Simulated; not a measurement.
# GdPd: which moments are parallel?

GdPd in the orthorhombic space group Cmcm. Collinear spins, PBEsol+U. Red arrows stand for moments up, blue ones for moments down; the arrows' direction in space is only a way to draw them. Other atoms are drawn small. Thin lines mark a cell that repeats in the calculation.

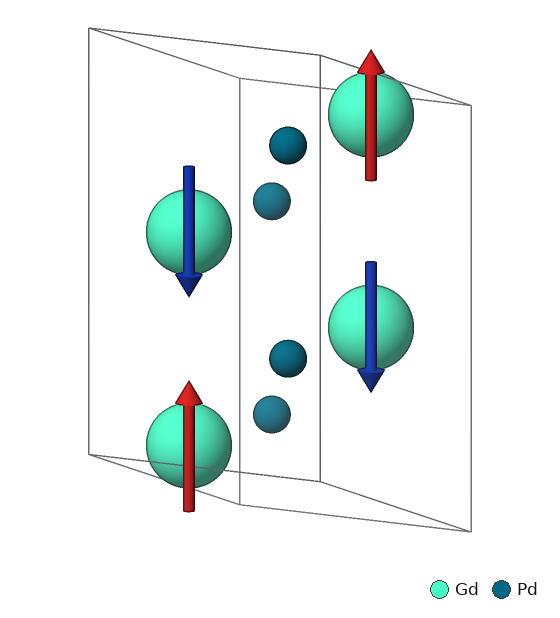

The Gd atoms carry 7.07 μB each, as the program attributes them to the atoms. Counted once each, as many moments point up as down, so the order is antiferromagnetic. Seen from any one Gd atom, of the 4 Gd at 3.73 Å, 2 are parallel and 2 antiparallel; of the 4 Gd at 3.75 Å, 2 are parallel and 2 antiparallel; both Gd at 4.55 Å are parallel. One run doesn't tell whether another order has a lower energy.

Cost of the run (SCF, PBEsol+U, spin-polarised, GdPd, 8 atoms, k-mesh 12×6×10, cutoff 420 eV): 3.2 min of wall time on 4 threads of Arm Neoverse V2, shared host.
